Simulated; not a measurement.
**Al2Cl: one candidate of a structure search**

Where does this trial cell of Al2Cl go when cell and atoms are let free?

Program: an electronic-structure code. Level of theory: DFT PBE, scalar-relativistic, plane waves, PAW. These are calculated values, not measurements.

### Step 1. The system as given

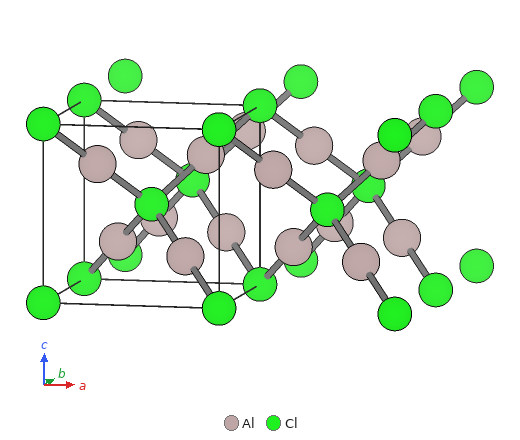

Start, viewed slightly off an axis; aluminium light grey, chlorine green. 2×2×1 cells are drawn. Atoms on the faces are drawn again on the opposite ones.

Structure file:

```
Al Cl
1.0
     5.05536    0.00000    0.00000
     0.00000    5.05536    0.00000
     0.00000    0.00000    5.05536
Al Cl
4 2
Direct
  0.25000 0.25000 0.75000
  0.75000 0.25000 0.25000
  0.25000 0.75000 0.25000
  0.75000 0.75000 0.75000
  0.00000 0.00000 0.00000
  0.50000 0.50000 0.50000
```

The cell is invented: species swapped into a database cell of Ag2O (Pn-3m, No. 224), with Al on the Ag sites and Cl on the O sites. Its size is a rough estimate.

### Step 2. Probe: one point on a coarse mesh

Contents of input.yaml:

```yaml
crystal:
  lattice:
    - [5.05535896, 0.0, 0.0]
    - [0.0, 5.05535896, 0.0]
    - [0.0, 0.0, 5.05535896]
  atoms:
    - { symbol: Al, position: [0.25, 0.25, 0.75] }
    - { symbol: Al, position: [0.75, 0.25, 0.25] }
    - { symbol: Al, position: [0.25, 0.75, 0.25] }
    - { symbol: Al, position: [0.75, 0.75, 0.75] }
    - { symbol: Cl, position: [0.0, 0.0, 0.0] }
    - { symbol: Cl, position: [0.5, 0.5, 0.5] }
basis:
  ecutwfc: 420
kpoints:
  mp_grid: { grid: [4, 4, 4] }
hamiltonian:
  xc: pbe
scf:
  occupations: { method: gaussian, width: 0.1 }
  lower_state_search: "off"
output:
  forces: true
  stress: true
  eigenvalues: true
```

Run with:

```bash
$ dft run input.yaml --threads 1 --pin off --max-ram 2560MiB --backend cpu --events-out ev --progress --plain --runs-dir out
```

Standard output, shortened:

```text
Warning: RAYON_NUM_THREADS=1 ignored (pool sized by the plan → 1); use --threads N
[...]
Pseudopotentials: kind: paw
Pseudopotential: Al, paw, valence charge 3, recommended cutoff 420 eV (normal), Al.paw
Pseudopotential: Cl, paw, valence charge 7, recommended cutoff 420 eV (normal), Cl.paw
Functional definition: PBE
[...]
Crystal: 6 atoms, lattice volume = 129.198 Å³
Basis set: ecut = 420 eV, 2517 PW (Γ), exchange–correlation on 72×72×72 points (8 copies of the dense FFT grid, shifted against one another)
Bands: 19, of which v1, the nominal top of the filled ones, is band 13 counted from 1 (12 counted from 0)
Symmetry: 48 space group operations
Space group: Pn-3m (ITA 224), of the structure as read, at distance tolerance 5.1e-5 Å
[...]
  atom   1  Al     0.00000000    -0.00000000     0.00000000
  atom   2  Al     0.00000000     0.00000000     0.00000000
  atom   3  Al     0.00000000     0.00000000    -0.00000000
  atom   4  Al     0.00000000    -0.00000000     0.00000000
  atom   5  Cl    -0.00000000    -0.00000000     0.00000000
  atom   6  Cl     0.00000000    -0.00000000    -0.00000000
[...]
--- Stress (GPa, compression-positive) ---
       10.382747       0.000000       0.000000
        0.000000      10.382747       0.000000
        0.000000       0.000000      10.382747
  P = ⅓ Tr σ = 10.3827 GPa (103.827 kbar)
--- Band table (eV; the first three rows and the last of 10) ---
  k-point 0: bands = ["-13.7852", "-13.5047", "-3.0328", "-3.0328", "-3.0328", "-2.1452", "-2.1452", "-2.1452", "0.7852", "3.6721", "3.6721", "6.7564", "6.7564", "6.7564", "8.7780", "8.7780", "8.7780", "9.1568", "9.1568"]
[...]
```

Wall time 2.6 s (1 thread of Intel Xeon at 2.70GHz, shared host); peak memory 0.36 GiB.

From the probe: pressure 10.4 GPa, largest force 0.00 eV/Å, gap on this mesh none (metal). A guess like this is first relaxed loosely on the coarse mesh.

(Continued in part 2 of 3.)
